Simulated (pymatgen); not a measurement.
# NiH₁₂Cl₂O₆ seen with X-rays and with neutrons

NiH₁₂Cl₂O₆ in the monoclinic space group C2/m, with a = 10.230 Å, b = 7.050 Å, c = 6.570 Å and β = 122.2°. The two patterns below are simulations from the same structure, for Co Kα radiation (1.7903 Å) and neutrons of 2.52 Å (without magnetic scattering). The axis d doesn’t depend on the wavelength, so lines of the same planes stand at the same place.

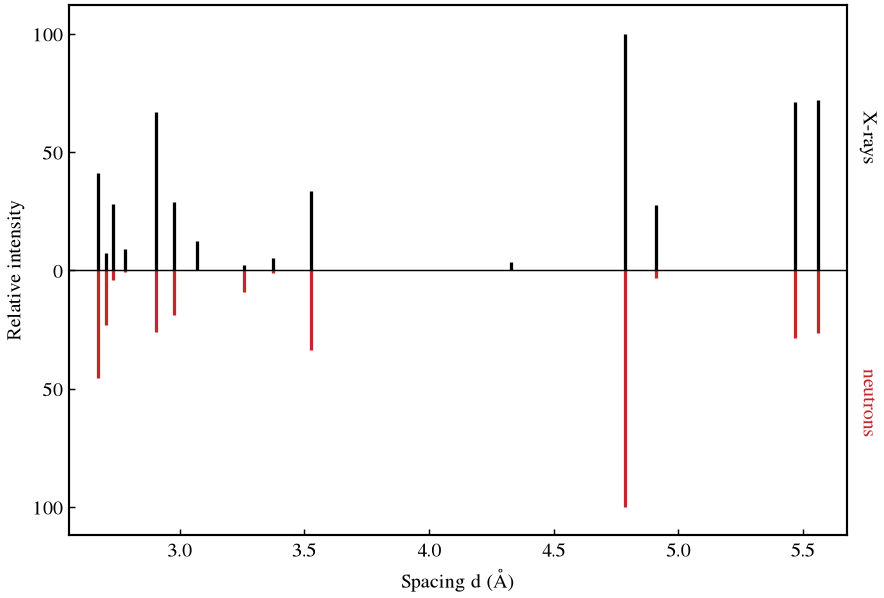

(111̄), at d = 4.785 Å, is the strongest line with both in the range shown. (001) goes from 72 % with X-rays to 27 % with neutrons. X-rays scatter from electrons, so Ni with 28 of them outweighs H with 1, and the atoms' scattering falls off towards small d. Neutrons scatter from nuclei, without such a fall-off, and with scattering lengths that have nothing to do with the number of electrons: 10.3 fm for Ni, 9.6 fm for Cl, 5.8 fm for O and −3.7 fm for H. The negative sign of H means a phase opposite to that of the other nuclei. Both patterns are scaled to their strongest line in the range shown; lines under about 1 % are missing.

What the underlying runs cost (pymatgen, NiH12Cl2O6), all on 1 thread of Arm Neoverse V2, shared host:

| run | wall time |
| --- | --- |
| X-ray powder pattern | 1.2 s |
| neutron powder pattern | 1.3 s |
